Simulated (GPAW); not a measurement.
# PbI₂ splits light in two

PbI₂, trigonal, space group P3̄m1 (No. 164), with a = 4.555 Å and c = 6.977 Å. The response was computed with LDA in GPAW, in the random-phase approximation with local fields, on a mesh of 12 × 12 × 12 k-points.

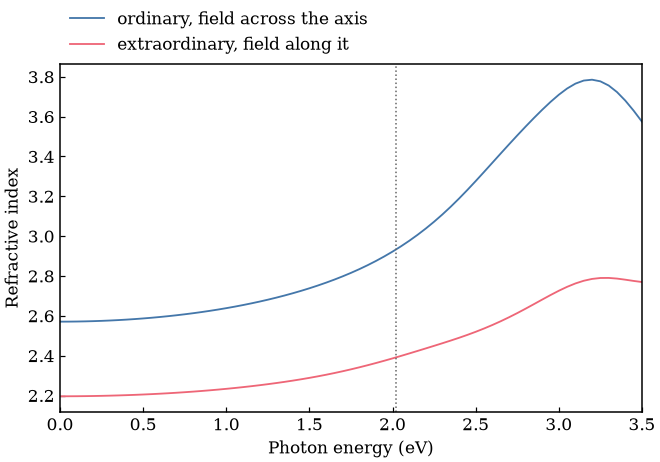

| photon energy (eV) | ordinary | extraordinary | difference |
| --- | --- | --- | --- |
| 0 | 2.571 | 2.196 | −0.375 |
| 1 | 2.639 | 2.234 | −0.405 |

In this calculation the crystal is optically negative below the gap: light polarised along the optic axis sees the lower index, and the difference far below the gap is −0.375. At 1.9 eV, just below the smallest vertical gap on the mesh of 2.02 eV, it is −0.512. The dotted line marks that gap.

Small bumps, above all near the onset, can be left over from the k-mesh. Excitons, which would raise the index near the gap, are left out. LDA as a rule gives too small a gap, while the missing spin–orbit coupling, sizeable for Pb and I, as a rule widens it.

Wall times in the study that this comes from, which may hold more runs than are used here (GPAW, LDA, PbI2, 3 atoms, cutoff 450 eV), all on 1 thread of Arm Neoverse V2, shared host:

| run | k-mesh | local-field cutoff | wall time |
| --- | --- | --- | --- |
| SCF | 6×6×4 | – | 14 s |
| states at fixed density | 12×12×12 | – | 22 min |
| dielectric function | 12×12×12 | 60 eV | 58 s |

Each time is that of one step. Some steps read the files of earlier runs, which need not all be listed here.
